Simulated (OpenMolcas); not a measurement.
## Ti²⁺: multiconfigurational calculation

- system: Ti²⁺, among 6 point charges of −2 e at 1.84 Å, octahedron (Oh), whose field is part of the energies.
- method: state-averaged CASSCF, active space 2 electrons in the shell 3d, basis ANO-RCC-VDZP, DKH2 scalar Hamiltonian, spin-orbit coupling by RASSI with atomic mean-field integrals (OpenMolcas)

Input:
```
&GATEWAY
Coord
1

Ti 0.0 0.0 0.0
Basis=ANO-RCC-VDZP
Group=XYZ
NoMove
AngMom=0.0 0.0 0.0
AMFI
XField
3 Angstrom 0
1.840000 0.000000 0.000000 -2.000000
0.000000 1.840000 0.000000 -2.000000
0.000000 0.000000 1.840000 -2.000000
&SEWARD
&RASSCF
FileOrb=start.orb
Symmetry=1
Spin=3
nActEl=2 0 0
Inactive=3 6
Ras2=5 0
CIRoot=10 10 1
SDav=10
CIMx=300
Iter=120 100
PrWF=0.3
OrbListing=Nothing
MaxOrb=0
SupSym
1
10 4 5 6 7 8 11 12 13 14 15
0
>>> COPY $Project.JobIph JOB001
&RASSCF
FileOrb=start.orb
Symmetry=1
Spin=1
nActEl=2 0 0
Inactive=3 6
Ras2=5 0
CIRoot=15 15 1
SDav=15
CIMx=300
Iter=120 100
PrWF=0.3
OrbListing=Nothing
MaxOrb=0
SupSym
1
10 4 5 6 7 8 11 12 13 14 15
0
>>> COPY $Project.JobIph JOB002
&RASSI
NrOfJobIphs=2 10 15
1 2 3 4 5 6 7 8 9 10
1 2 3 4 5 6 7 8 9 10 11 12 13 14 15
IphNames
JOB001
JOB002
EJob
SpinOrbit
DIPRint=1.0
SOCoupling=1000.0
Subsets=2
Property=9
'ANGMOM' 1 'ANGMOM' 2 'ANGMOM' 3 'MLTPL  1' 1 'MLTPL  1' 2 'MLTPL  1' 3
'AMFI' 1 'AMFI' 2 'AMFI' 3
SOProperty=3
'ANGMOM' 1 'ANGMOM' 2 'ANGMOM' 3
```

The file start.orb holds starting orbitals from an earlier step. A driver script formed the levels outside the program, from RASSI's spin-orbit matrix and the active-space energies, averaged over the components of each term or state.

Log (extracts):
```
--- SEWARD ---
Basis set label: TI.ANO-RCC...5S4P2D1F.

      Electronic valence basis set:
      ------------------
      Associated Effective Charge  22.000000 au
      Associated Actual Charge     22.000000 au
      Nuclear Model: Point charge

      Shell  nPrim  nBasis  Cartesian Spherical Contaminant
         s      21       5        X
         p      15       4        X
         d      10       2                 X
         f       6       1                 X
                  Relativistic Douglas-Kroll-Hess integrals:
                    - DKH order of Hamiltonian: 2
                    - DKH order of Properties : 0
                  Atomic mean-field integrals
--- RASSCF ---
Wave function specifications:
      -----------------------------

      Number of closed shell electrons          18
      Number of electrons in active shells       2
      Max number of holes in RAS1 space          0
      Max nr of electrons in RAS3 space          0
      Number of inactive orbitals                9
      Number of active orbitals                  5
      Number of secondary orbitals              20
      Spin quantum number                      1.0
      State symmetry                             1
Orbital specifications:
      -----------------------

      Symmetry species                           1   2
                                                ag  au
      Frozen orbitals                            0   0
      Inactive orbitals                          3   6
      Active orbitals                            5   0
      RAS1 orbitals                              0   0
      RAS2 orbitals                              5   0
      RAS3 orbitals                              0   0
      Secondary orbitals                         7  13
      Deleted orbitals                           0   0
      Number of basis functions                 15  19
      Number of CSFs                            10
      Number of root(s) required                10
      Iter CI   SX   CI       RASSCF       Energy    max ROT     max BLB   max BLB  Level Ln srch  Step   QN
          iter iter root      energy       change     param      element    value   shift minimum  type update
 Nr of preliminary CI iterations:   1
        1   1    6    0  -858.96822314    0.00E+00  -1.20E-01*   5  11 2 -5.59E-02*  0.19   0.00    SX    NO
        2   1    5    0  -858.98944161   -2.12E-02*  4.07E-02    4  11 1 -8.73E-03*  0.15   0.00    SX    NO
        3   1    5    0  -858.99109497   -1.65E-03* -8.36E-03    5  11 2 -8.44E-03*  0.13   0.00    SX    NO
        4   1    5    0  -858.99120876   -1.14E-04*  4.25E-03    6  12 2  1.20E-03*  0.13   0.00    SX    NO
        5   1    5    0  -858.99122002   -1.13E-05* -6.10E-04    5  11 2 -1.54E-03*  0.13   0.89    QN   YES
        6   1    4    0  -858.99122182   -1.80E-06*  6.39E-05    4  10 2 -1.38E-04*  0.13   1.09    QN   YES
        7   1    4    0  -858.99122184   -2.12E-08*  1.83E-05    3  10 1 -6.08E-06   0.13   1.06    QN   YES
        8   1    2    0  -858.99122184   -2.63E-10   2.41E-06    6  12 2  7.14E-07   0.13   1.10    QN   YES
      Convergence after  8 iterations
        9   1    2    0  -858.99122184   -3.52E-12   2.41E-06    6  16 2  1.11E-07   0.13   1.10    QN   YES
      Natural orbitals and occupation numbers for root  1
      sym 1:   0.985357   0.014643  -0.000000   0.985357   0.014643
      Natural orbitals and occupation numbers for root  2
      sym 1:   0.985357   0.985357   0.014643   0.014643  -0.000000
      Natural orbitals and occupation numbers for root  3
      sym 1:   0.025242   0.974758  -0.000000   0.974758   0.025242
::    RASSCF root number  1 Total energy:   -859.06913270
::    RASSCF root number  2 Total energy:   -859.06913270
::    RASSCF root number  3 Total energy:   -859.06913270
::    RASSCF root number  4 Total energy:   -858.99221313
::    RASSCF root number  5 Total energy:   -858.99221313
::    RASSCF root number  6 Total energy:   -858.99221313
::    RASSCF root number  7 Total energy:   -858.94755341
::    RASSCF root number  8 Total energy:   -858.94755341
::    RASSCF root number  9 Total energy:   -858.94755341
::    RASSCF root number 10 Total energy:   -858.88552071
--- RASSCF ---
Wave function specifications:
      -----------------------------

      Number of closed shell electrons          18
      Number of electrons in active shells       2
      Max number of holes in RAS1 space          0
      Max nr of electrons in RAS3 space          0
      Number of inactive orbitals                9
      Number of active orbitals                  5
      Number of secondary orbitals              20
      Spin quantum number                      0.0
      State symmetry                             1
Orbital specifications:
      -----------------------

      Symmetry species                           1   2
                                                ag  au
      Frozen orbitals                            0   0
      Inactive orbitals                          3   6
      Active orbitals                            5   0
      RAS1 orbitals                              0   0
      RAS2 orbitals                              5   0
      RAS3 orbitals                              0   0
      Secondary orbitals                         7  13
      Deleted orbitals                           0   0
      Number of basis functions                 15  19
      Number of CSFs                            15
      Number of root(s) required                15
      Iter CI   SX   CI       RASSCF       Energy    max ROT     max BLB   max BLB  Level Ln srch  Step   QN
          iter iter root      energy       change     param      element    value   shift minimum  type update
 Nr of preliminary CI iterations:   1
        1   1    4    0  -858.93872411    0.00E+00  -2.27E-02    6  13 1 -6.69E-03*  0.12   0.00    SX    NO
        2   1    5    0  -858.93946433   -7.40E-04* -6.90E-03    6  12 2 -1.22E-02*  0.10   0.00    SX    NO
        3   1    5    0  -858.93954020   -7.59E-05*  5.25E-03    6  12 2  3.52E-03*  0.11   0.00    SX    NO
        4   1    5    0  -858.93955539   -1.52E-05*  2.36E-03    6  12 2 -2.69E-03*  0.11   0.00    SX    NO
        5   1    5    0  -858.93955940   -4.01E-06* -9.19E-04    6  12 2  1.27E-03*  0.11   0.65    QN   YES
        6   1    4    0  -858.93956103   -1.63E-06* -3.27E-05    6   9 2  2.79E-05   0.11   1.01    QN   YES
        7   1    3    0  -858.93956103   -2.98E-09  -9.00E-06    6   9 2  9.02E-06   0.11   1.33    QN   YES
      Convergence after  7 iterations
        8   1    3    0  -858.93956103   -2.15E-10  -9.00E-06    6   9 2  2.15E-07   0.11   1.33    QN   YES
      Natural orbitals and occupation numbers for root  1
      sym 1:   1.024498   0.007982   0.016039   0.951480   0.000000
      Natural orbitals and occupation numbers for root  2
      sym 1:   0.992980   0.984338   0.010871   0.011811   0.000000
      Natural orbitals and occupation numbers for root  3
      sym 1:   0.015179   0.983657   0.000000   0.986317   0.014847
::    RASSCF root number  1 Total energy:   -859.02699889
::    RASSCF root number  2 Total energy:   -859.02699889
::    RASSCF root number  3 Total energy:   -859.02699889
::    RASSCF root number  4 Total energy:   -859.02631797
::    RASSCF root number  5 Total energy:   -859.02631797
::    RASSCF root number  6 Total energy:   -858.97648325
::    RASSCF root number  7 Total energy:   -858.93843567
::    RASSCF root number  8 Total energy:   -858.93843567
::    RASSCF root number  9 Total energy:   -858.93843567
::    RASSCF root number 10 Total energy:   -858.92590475
::    RASSCF root number 11 Total energy:   -858.92590475
::    RASSCF root number 12 Total energy:   -858.92590475
::    RASSCF root number 13 Total energy:   -858.82119561
::    RASSCF root number 14 Total energy:   -858.82119561
::    RASSCF root number 15 Total energy:   -858.74788708
--- RASSI ---
SPIN-FREE ENERGIES:
  (Shifted by EMIN (a.u.) =       -859.0691326960)

 SF State       Relative EMIN(au)   Rel lowest level(eV)    D:o, cm**(-1)      L_eff

     1             0.0000000000        0.0000000000              0.0000         2.8
     2             0.0000000000        0.0000000000              0.0000         2.8
     3             0.0000000000        0.0000000000              0.0000         2.8
    11             0.0421338024        1.1465191715           9247.3008         3.0
    12             0.0421338024        1.1465191715           9247.3008         3.0
    13             0.0421338024        1.1465191715           9247.3008         3.0
    14             0.0428147243        1.1650479995           9396.7458         3.1
    15             0.0428147243        1.1650479995           9396.7458         3.1
     4             0.0769195662        2.0930880254          16881.8934         2.9
     5             0.0769195662        2.0930880254          16881.8934         2.9
     6             0.0769195662        2.0930880254          16881.8934         2.9
    16             0.0926494417        2.5211197430          20334.2021         2.9
     9             0.1215792846        3.3083408734          26683.5687         1.2
     7             0.1215792846        3.3083408734          26683.5687         1.2
     8             0.1215792846        3.3083408734          26683.5687         1.2
    17             0.1306970266        3.5564472713          28684.6817         3.1
    18             0.1306970266        3.5564472713          28684.6817         3.1
    19             0.1306970266        3.5564472713          28684.6817         3.1
    20             0.1432279442        3.8974309112          31434.9003         3.9
    21             0.1432279442        3.8974309112          31434.9003         3.9
    22             0.1432279442        3.8974309112          31434.9003         3.9
    10             0.1836119899        4.9963367765          40298.1738         2.9
    23             0.2479370816        6.7467116927          54415.8996         3.0
    24             0.2479370816        6.7467116927          54415.8996         3.0
    25             0.3212456144        8.7415384937          70505.2628         2.3
     Dipole printing threshold changed to   1.00000000E+00
Eigenvalues of complex Hamiltonian:
   -----------------------------------
  (Shifted by EMIN (a.u.) =       -859.0691326960)

 SO State       Relative EMIN(au)   Rel lowest level(eV)    D:o, cm**(-1)     J-value

     1            -0.0002676042        0.0000000000              0.0000         2.2
     2            -0.0002676042        0.0000000000              0.0000         2.0
     3            -0.0002630442        0.0001240818              1.0008         2.1
     4            -0.0002630442        0.0001240818              1.0008         2.1
     5            -0.0002630442        0.0001240818              1.0008         2.0
     6             0.0002527835        0.0141604709            114.2119         3.0
     7             0.0002527835        0.0141604709            114.2119         3.0
     8             0.0002527835        0.0141604709            114.2119         2.0
     9             0.0005098610        0.0211559041            170.6339         2.9
    10             0.0421231398        1.1535109082           9303.6929         2.3
    11             0.0421231398        1.1535109082           9303.6929         2.4
    12             0.0421231398        1.1535109082           9303.6929         2.4
    13             0.0428123842        1.1722662025           9454.9646         2.5
    14             0.0428123842        1.1722662025           9454.9646         2.4
    15             0.0767325555        2.0952810862          16899.5817         2.3
    16             0.0768341189        2.0980447662          16921.8722         2.4
    17             0.0768341189        2.0980447662          16921.8722         2.4
    18             0.0768341189        2.0980447662          16921.8722         2.4
    19             0.0770146574        2.1029574699          16961.4959         2.7
    20             0.0770146574        2.1029574699          16961.4959         2.4
    21             0.0770146574        2.1029574699          16961.4959         2.7
    22             0.0770181687        2.1030530181          16962.2665         2.5
    23             0.0770181687        2.1030530181          16962.2665         2.7
    24             0.0926402306        2.5281509767          20390.9128         2.3
    25             0.1212611149        3.3069649140          26672.4708         0.7
    26             0.1214165213        3.3111937380          26706.5786         1.1
    27             0.1214165213        3.3111937380          26706.5786         1.0
    28             0.1214165213        3.3111937380          26706.5786         1.0
    29             0.1217369464        3.3199129487          26776.9038         1.1
    30             0.1217369464        3.3199129487          26776.9038         1.8
    31             0.1217369464        3.3199129487          26776.9038         1.8
    32             0.1217463257        3.3201681740          26778.9623         2.0
    33             0.1217463257        3.3201681740          26778.9623         1.1
    34             0.1307027738        3.5638855404          28744.6754         2.6
    35             0.1307027738        3.5638855404          28744.6754         2.4
    36             0.1307027738        3.5638855404          28744.6754         2.4
    37             0.1432298434        3.9047644719          31494.0494         1.5
    38             0.1432298434        3.9047644719          31494.0494         3.6
    39             0.1432298434        3.9047644719          31494.0494         3.6
    40             0.1836207244        5.0038563353          40358.8231         2.4
    41             0.1836207244        5.0038563353          40358.8231         2.6
Weights of the five most important spin-orbit-free states for each spin-orbit state.

 SO State  Total energy (au)           Spin-free states, spin, and weights
 -------------------------------------------------------------------------------------------------------
    1        -0.000268       3 1.0  0.6665    1 1.0  0.1666    2 1.0  0.1666   14 0.0  0.0001    6 1.0  0.0000
    2        -0.000268       2 1.0  0.4999    1 1.0  0.4999   15 0.0  0.0001    4 1.0  0.0001    5 1.0  0.0000
    3        -0.000263       3 1.0  0.4955    2 1.0  0.4181    1 1.0  0.0863   11 0.0  0.0000   12 0.0  0.0000
    4        -0.000263       3 1.0  0.4498    1 1.0  0.4162    2 1.0  0.1339   12 0.0  0.0000   11 0.0  0.0000
    5        -0.000263       1 1.0  0.4975    2 1.0  0.4479    3 1.0  0.0545   13 0.0  0.0000    6 1.0  0.0000
    6         0.000253       3 1.0  0.5000    2 1.0  0.2923    1 1.0  0.2077    4 1.0  0.0000    5 1.0  0.0000
    7         0.000253       3 1.0  0.5000    1 1.0  0.2923    2 1.0  0.2077    4 1.0  0.0000    6 1.0  0.0000
    8         0.000253       2 1.0  0.5000    1 1.0  0.5000    6 1.0  0.0000    5 1.0  0.0000   22 0.0  0.0000
    9         0.000510       1 1.0  0.3333    3 1.0  0.3333    2 1.0  0.3333   16 0.0  0.0000    9 1.0  0.0000
   10         0.042123      13 0.0  0.9996    6 1.0  0.0001    5 1.0  0.0001    1 1.0  0.0000    2 1.0  0.0000
   11         0.042123      12 0.0  0.9996    4 1.0  0.0001    5 1.0  0.0001    6 1.0  0.0001    3 1.0  0.0000
   12         0.042123      11 0.0  0.9996    4 1.0  0.0001    6 1.0  0.0001    5 1.0  0.0001    3 1.0  0.0000
```

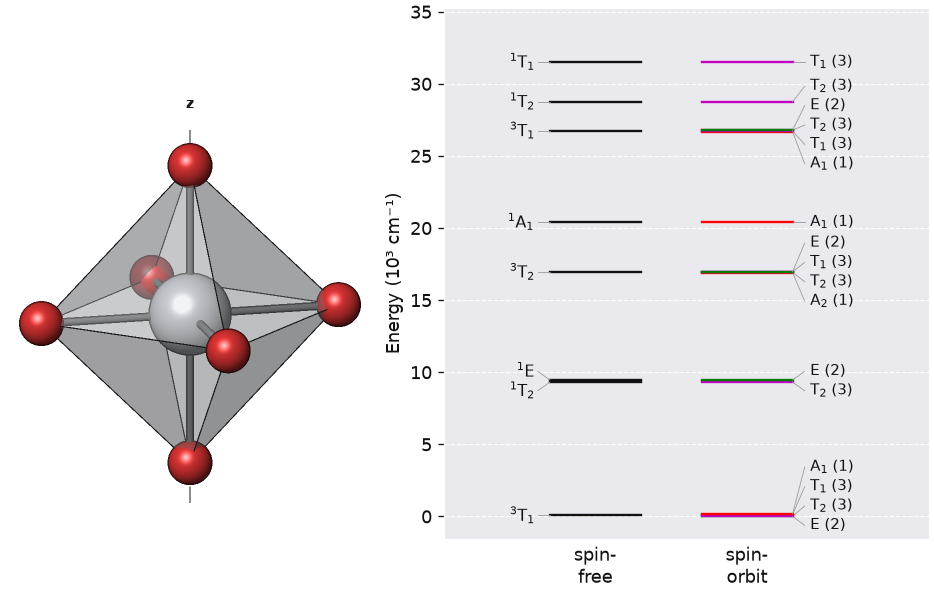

*Ti²⁺ (3d²) among 6 point charges of −2 e at 1.84 Å, arranged as: octahedron (Oh), with its levels. Labels give the representation in O, Td, D4 or D3 as the site allows (double group for half-integer spin) where it could be assigned and, in brackets, the degeneracy; spin-free states, where drawn, share the zero of the spin-orbit levels.*

The ground level is E, doubly degenerate, 100 % from states of spin multiplicity 3. Its principal g values are all close to zero. The next level lies at 1.0 cm⁻¹ (T₂). The lowest spin-free state is ³T₁, from the free-ion F term; of the same spin there follow at 16,900 cm⁻¹ (³T₂) and 26,700 cm⁻¹ (³T₁) above it.

Key numbers:

```tsv
quantity	value
outcome	converged
energy of the lowest spin-free term	−859.06913 hartree
energy of the lowest spin-orbit level	−859.06940 hartree
largest spread among components of a term	0.0 cm⁻¹
hardware	1 CPU thread, shared host
wall time	5.4 s
```

Notes:

Without dynamic correlation the splittings between terms come out too large, often by 20 to 50 %. Caveats: point charges lack covalency, field too small at true ligand charges.
